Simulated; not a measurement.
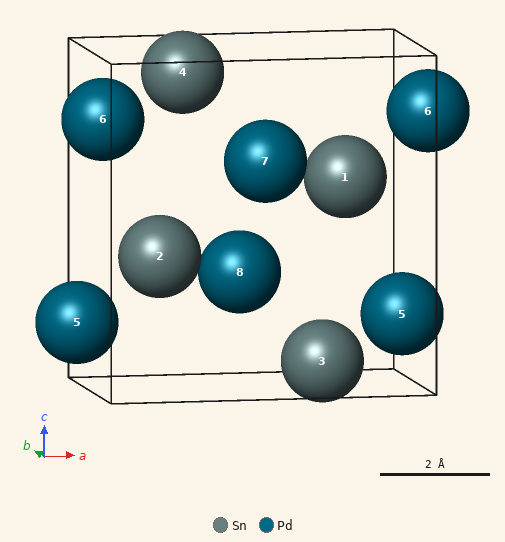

**Figure 1.** The input geometry (spheres-only view of the cell of the calculation, seen slightly off an axis; atoms are numbered from 1 in the order of the input).

Single-point calculation, with input and output: SnPd

SnPd (Pnma, 8 atoms in the cell), computed with DFT r2SCAN, scalar-relativistic, plane waves, PAW, no spin polarisation.

The structure derives from an entry of the Crystallography Open Database. Figures and captions count atoms from 1; the log counts them from 0 in places.

Input:
```yaml
crystal:
  lattice:
    - [6.13, 0.0, 0.0]
    - [0.0, 3.87, 0.0]
    - [0.0, 0.0, 6.32]
  atoms:
    - { symbol: Sn, position: [0.818, 0.75, 0.59] }
    - { symbol: Sn, position: [0.182, 0.25, 0.41] }
    - { symbol: Sn, position: [0.682, 0.25, 0.09] }
    - { symbol: Sn, position: [0.318, 0.75, 0.91] }
    - { symbol: Pd, position: [0.993, 0.75, 0.182] }
    - { symbol: Pd, position: [0.007, 0.25, 0.818] }
    - { symbol: Pd, position: [0.507, 0.25, 0.682] }
    - { symbol: Pd, position: [0.493, 0.75, 0.318] }
basis:
  ecutwfc: 500
kpoints:
  mp_grid: { grid: [4, 6, 4] }
hamiltonian:
  xc: r2scan
scf:
  occupations: { method: gaussian, width: 0.1 }
output:
  forces: true
  stress: true
  eigenvalues: true
```

Command:
```bash
dft run input.yaml --threads 2 --pin off --max-ram 5120MiB --backend cpu --events-out ev --progress --plain --runs-dir out
```

The program's output:
```
Engine: dft, x86_64-unknown-linux-gnu
Pseudopotentials: kind: paw
Pseudopotential: Sn, paw, valence charge 14, recommended cutoff 500 eV (meta_gga), Sn.paw
Pseudopotential: Pd, paw, valence charge 18, recommended cutoff 500 eV (meta_gga), Pd.paw
Functional definition: r2SCAN
  parameter k0 = 0.174
  parameter k1 = 0.065
  parameter a1 = 4.9479
  exchange = r2scan_x(k0 = k0, k1 = k1, a1 = a1)
  correlation = r2scan_c
Crystal: 8 atoms, lattice volume = 149.930 Å³
Basis set: ecut = 500 eV, 3811 PW (Γ), exchange–correlation on 180×120×192 points (64 copies of the dense FFT grid, shifted against one another)
Bands: 77, of which v1, the nominal top of the filled ones, is band 64 counted from 1 (63 counted from 0)
Symmetry: 8 space group operations
Space group: Pnma (ITA 62), of the structure as read, at distance tolerance 5.3e-5 Å
k-points: 36 of 96
Non-local potential: Sn, projectors of the file, l = 0: 2, l = 1: 2, l = 2: 2, l = 3: 2
Non-local potential: Pd, projectors of the file, l = 0: 2, l = 1: 2, l = 2: 2, l = 3: 1
PAW form: soft (Blöchl's): semilocal exchange-correlation on the pseudo side does not see the compensation charge
PAW frozen core: Sn, regenerated for the run's functional (the file was generated under x = pbe(κ = 0.804, μ = 0.2195149727645171), c = pbe(β = 0.06672455060314922))
PAW frozen core: Pd, regenerated for the run's functional (the file was generated under x = pbe(κ = 0.804, μ = 0.2195149727645171), c = pbe(β = 0.06672455060314922))
PAW one-centre angular grid: Sn, 590 points (default); XC on 249 of its mesh's 2787 points in the sphere
PAW one-centre angular grid: Pd, 590 points (default); XC on 160 Gauss nodes
Initial density: superposition of atomic densities (neutral atoms: chi_scale 0, normalization atom), corrected by the library's trained network
Initial wavefunctions: pseudopotential atomic-orbital guess
Functional: x = r2scan, c = r2scan; τ floored in thin density (d = 2e-4 eV/Å³)
SCF iter   1: F=—  HF=-52101.466976 eV  |F-HF|=—  |Δ(HF+E_count)|=         —  Δρ=1.04e-2  dr2=1.22e-1  dr2_τ=4.68e-2  ethr=1.77e-3  ⟨swp⟩=5.9  Hψ=11071  notcnv=0  defer=68
preconditioner: auto → Kerker (q_TF=auto, 2.657 Å⁻¹)  [metal: Δε(μ)=0.020 eV  Ē_g=16.289 eV  σ=0.100 eV  W_gap=0.11  n_scr=46 (ndim 8)  ℏωp=29.7 eV  f_vac=0.000  D(μ)=1.68/eV (n_scr^D=4)]
SCF iter   2: F=—  HF=-52101.543179 eV  |F-HF|=—  |Δ(HF+E_count)|=   7.62e-2  Δρ=5.45e-3  dr2=1.95e-2  dr2_τ=2.16e-3  ethr=9.51e-5  ⟨swp⟩=2.0  Hψ=3993  notcnv=0  defer=143
SCF iter   3: F=—  HF=-52101.541622 eV  |F-HF|=—  |Δ(HF+E_count)|=   1.56e-3  Δρ=1.96e-3  dr2=6.45e-3  dr2_τ=3.38e-4  ethr=1.52e-5  ⟨swp⟩=2.8  Hψ=4957  notcnv=0  defer=143
SCF iter   4: F=—  HF=-52101.541007 eV  |F-HF|=—  |Δ(HF+E_count)|=   6.16e-4  Δρ=4.55e-4  dr2=4.04e-4  dr2_τ=1.95e-5  ethr=5.04e-6  ⟨swp⟩=2.0  Hψ=3370  notcnv=0  defer=143
SCF iter   5: F=—  HF=-52101.541142 eV  |F-HF|=—  |Δ(HF+E_count)|=   1.35e-4  Δρ=2.23e-4  dr2=8.40e-5  dr2_τ=8.99e-7  ethr=3.16e-7  ⟨swp⟩=2.0  Hψ=3495  notcnv=0  defer=143
SCF iter   6: F=—  HF=-52101.541141 eV  |F-HF|=—  |Δ(HF+E_count)|=   1.35e-6  Δρ=5.34e-5  dr2=5.86e-6  dr2_τ=1.60e-7  ethr=6.56e-8  ⟨swp⟩=2.0  Hψ=3524  notcnv=0  defer=143
SCF iter   7: F=—  HF=-52101.541143 eV  |F-HF|=—  |Δ(HF+E_count)|=   2.01e-6  Δρ=1.87e-5  dr2=3.82e-7  dr2_τ=1.73e-8  ethr=4.58e-9  ⟨swp⟩=2.3  Hψ=4273  notcnv=0  defer=143
SCF iter   8: F=-52101.541143 eV  HF=-52101.541143 eV  |F-HF|=1.19e-8  |Δ(HF+E_count)|=   1.99e-7  Δρ=4.42e-6  dr2=3.21e-8  dr2_τ=1.02e-9  ethr=7.81e-11  ⟨swp⟩=11.0  Hψ=12639  notcnv=0
SCF 1 converged in 8 iterations: F = -52101.541143 eV  dr2 = 3.21e-8
  greatest PAW one-centre occupation: 1.003 electrons in one spin orbital (limit 2), on the Pd atom at site 7 (counted from 0), in its partial waves of l = 0
```

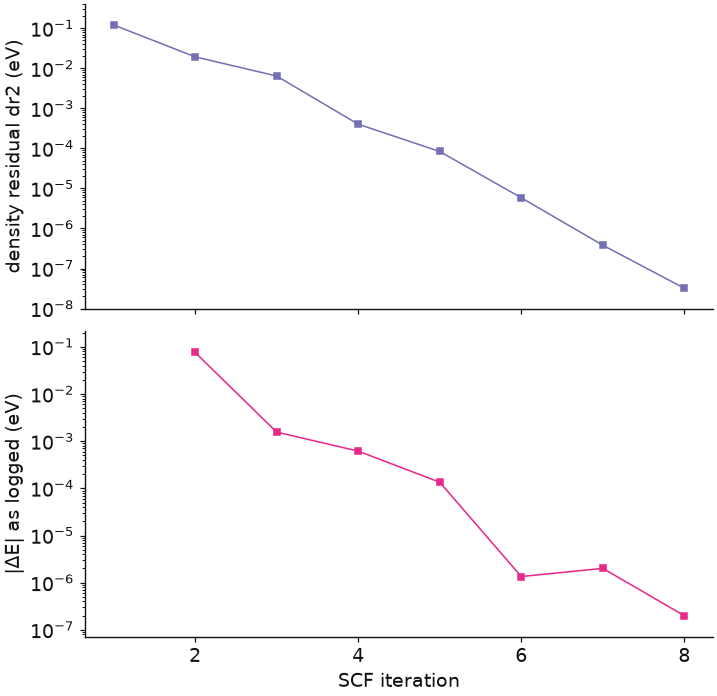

**Figure 2.** Convergence of the self-consistent field: density residual dr2 and size of the energy change against the SCF iteration. The residual falls at every step.

```
SCF converged after 8 iterations
Free energy (F): -52101.541143 eV
Harris-Foulkes:  -52101.541143 eV  (|F-HF|=1.19e-8)
Internal energy: -52101.532811 eV  (E = F + TS)
E sigma→0 (E₀):  -52101.536977 eV
Entropy (-TS):   -0.008331 eV (-1.041 meV/atom)
Fermi energy:    16.231562 eV
--- Per-component energies (eV) ---
  E_band       = -1014.663814
  E_kinetic    = 2819.737495
  E_local      = -11357.379966  (includes V_loc(G=0)·N_el)
  E_nonlocal   = 739.789445
  E_hartree    = 5453.428163
  E_xc         = -2143.382915
  E_vxc        = -1356.269205  (∫ρ·V_xc dr)
  E_paw        = -31736.666268  (= ΣΔE_a)
  E_vpaw       = -2864.035693  (= ΣTr[D̂ρ^β])
  E_aug_tail   = 0.000433  (compensation charges beyond the density's cutoff)
  E_vtau       = 96.635868  (kinetic-family band-sum trace: ∫τ·v_τ [+ j·A + Jᵃ·Aᵃ] dr)
  E_ewald      = -15878.192130
  E_core_change = 1.132933  (= ΣΔE_core)
  E_smearing   = -0.008331  (= −TS)
  E_closure    = 0.000000  (closes the sum)
  Σ components = -52101.541143   (vs F -52101.541143, Δ=0.00e0)
--- Forces (eV/Å), atoms counted from 1 ---
  atom   1  Sn    -0.20079445     0.00000000     0.09466297
  atom   2  Sn     0.20079445     0.00000000    -0.09466297
  atom   3  Sn     0.20079445     0.00000000     0.09466297
  atom   4  Sn    -0.20079445     0.00000000    -0.09466297
  atom   5  Pd    -0.18270220     0.00000000     0.11456729
  atom   6  Pd     0.18270220     0.00000000    -0.11456729
  atom   7  Pd     0.18270220     0.00000000     0.11456729
  atom   8  Pd    -0.18270220     0.00000000    -0.11456729
  max |Σ_I F_I| component: 2.78e-17 eV/Å
--- Stress (GPa, compression-positive) ---
        3.591028       0.000000       0.000000
        0.000000       3.674566       0.000000
        0.000000       0.000000       4.831222
  P = ⅓ Tr σ = 4.0323 GPa (40.323 kbar)
--- Band table (eV; the first three rows and the last of 36) ---
  k-point 0: bands = ["-71.2419", "-71.2393", "-71.2361", "-71.2336", "-36.1915", "-36.1846", "-36.1811", "-36.1692", "-36.1654", "-36.1592", "-36.1462", "-36.1376", "-36.1335", "-36.1297", "-36.1217", "-36.1202", "-6.2245", "-6.2065", "-6.1815", "-6.1754", "-6.1616", "-6.1331", "-6.1292", "-6.1279", "-6.1040", "-6.0929", "-6.0906", "-6.0849", "-6.0835", "-6.0780", "-6.0660", "-6.0593", "-6.0473", "-6.0415", "-6.0191", "-6.0165", "4.6181", "7.3350", "8.0318", "8.7086", "10.3121", "10.4325", "11.1634", "11.3390", "11.4387", "11.6277", "11.8709", "12.0231", "12.0310", "12.1090", "12.4518", "12.4561", "12.6836", "12.9030", "13.1121", "13.2830", "13.3395", "13.3518", "13.3934", "13.4534", "14.3610", "14.6275", "15.2076", "15.5003", "16.9093", "17.0009", "20.2011", "20.4368", "20.4865", "20.8208", "21.3883", "22.1870", "22.3732", "22.6298", "23.4142", "23.5413", "24.5920"]
  k-point 1: bands = ["-71.2416", "-71.2398", "-71.2355", "-71.2338", "-36.1909", "-36.1869", "-36.1773", "-36.1687", "-36.1660", "-36.1635", "-36.1423", "-36.1369", "-36.1340", "-36.1316", "-36.1214", "-36.1204", "-6.2212", "-6.2084", "-6.1786", "-6.1748", "-6.1588", "-6.1354", "-6.1267", "-6.1258", "-6.1091", "-6.0921", "-6.0895", "-6.0890", "-6.0818", "-6.0765", "-6.0657", "-6.0600", "-6.0560", "-6.0399", "-6.0181", "-6.0160", "4.8711", "6.6169", "8.3839", "8.6964", "9.8912", "11.1224", "11.2807", "11.4463", "11.5144", "11.5907", "11.7515", "11.7903", "12.0944", "12.1175", "12.3031", "12.4154", "12.7140", "13.0011", "13.0838", "13.0909", "13.1197", "13.1838", "13.2463", "13.9341", "14.3461", "14.6160", "14.8370", "16.2083", "17.5404", "17.7591", "19.1166", "20.1566", "20.2846", "20.6929", "21.1904", "22.3226", "22.5509", "22.8542", "23.1312", "23.5534", "24.4609"]
  k-point 2: bands = ["-71.2408", "-71.2408", "-71.2345", "-71.2345", "-36.1892", "-36.1892", "-36.1707", "-36.1707", "-36.1673", "-36.1673", "-36.1363", "-36.1363", "-36.1354", "-36.1354", "-36.1209", "-36.1209", "-6.2141", "-6.2141", "-6.1750", "-6.1750", "-6.1489", "-6.1489", "-6.1195", "-6.1195", "-6.1089", "-6.1089", "-6.0842", "-6.0842", "-6.0792", "-6.0792", "-6.0691", "-6.0691", "-6.0466", "-6.0466", "-6.0164", "-6.0164", "5.5932", "5.5932", "8.6332", "8.6332", "10.3766", "10.3766", "11.3651", "11.3651", "11.6094", "11.6094", "11.8888", "11.8888", "12.1418", "12.1418", "12.2706", "12.2706", "12.8850", "12.8850", "12.9066", "12.9066", "13.1440", "13.1440", "13.5651", "13.5651", "14.4563", "14.4563", "16.2238", "16.2238", "17.6040", "17.6040", "19.0783", "19.0783", "20.7479", "20.7479", "21.9988", "21.9988", "22.5014", "22.5014", "23.9009", "23.9009", "24.0639"]
  k-point 35: bands = ["-71.2376", "-71.2376", "-71.2376", "-71.2376", "-36.1842", "-36.1842", "-36.1842", "-36.1842", "-36.1513", "-36.1513", "-36.1513", "-36.1513", "-36.1277", "-36.1277", "-36.1277", "-36.1277", "-6.1903", "-6.1903", "-6.1903", "-6.1903", "-6.1351", "-6.1351", "-6.1351", "-6.1351", "-6.0820", "-6.0820", "-6.0820", "-6.0820", "-6.0637", "-6.0637", "-6.0637", "-6.0637", "-6.0331", "-6.0331", "-6.0331", "-6.0331", "7.8497", "7.8497", "7.8497", "7.8497", "10.5035", "10.5035", "10.5035", "10.5035", "11.8579", "11.8579", "11.8579", "11.8579", "12.3263", "12.3263", "12.3263", "12.3263", "13.0058", "13.0058", "13.0058", "13.0058", "13.2808", "13.2808", "13.2808", "13.2808", "13.6897", "13.6897", "13.6897", "13.6897", "19.1875", "19.1875", "19.1875", "19.1875", "19.7650", "19.7650", "19.7650", "19.7650", "21.8536", "21.8536", "21.8536", "21.8536", "23.2739"]
```

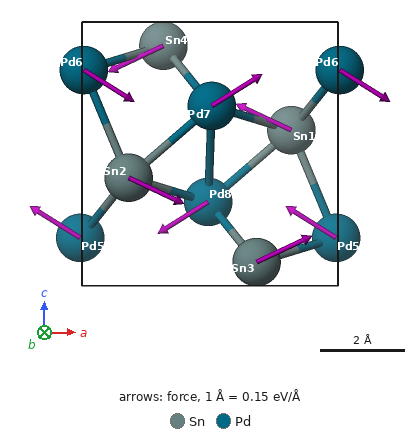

**Figure 3.** Forces on the atoms as pink arrows (ball-and-stick view of the cell of the calculation, along the b axis; atoms are numbered from 1 in the order of the input). The largest act on all 4 Sn atoms (0.22 eV/Å); all 4 Pd atoms (0.22 eV/Å). The geometry is not a stationary point of this energy.

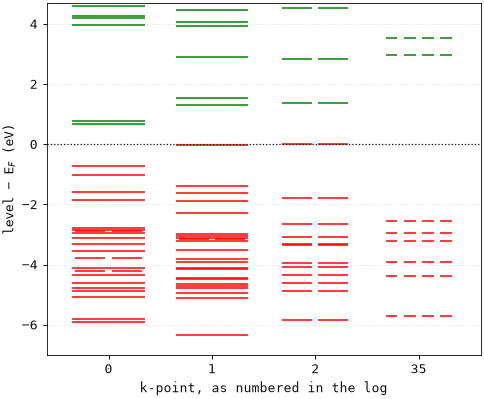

**Figure 4.** Kohn–Sham levels near the Fermi level (dotted) at the few k-points that the log prints; levels within 0.02 eV of each other stand side by side. The system is metallic on the full mesh.

Results in brief:

| quantity | value |
| --- | --- |
| outcome | converged |
| space group (tolerance 0.01 Å) | Pnma (62) |
| electrons treated | 128 |
| free energy | −52101.5411 eV |
| Fermi energy | 16.232 eV |
| gap on the k-point mesh | none (metallic) |
| pressure | 4.03 GPa |
| largest force (length of the vector) | 0.222 eV/Å |
| hardware | 2 threads of AMD EPYC (Zen 3), 32 GiB of memory available, shared host |
| wall time | 45 s (CPU time 88 s) |
| peak memory | 0.95 GiB |
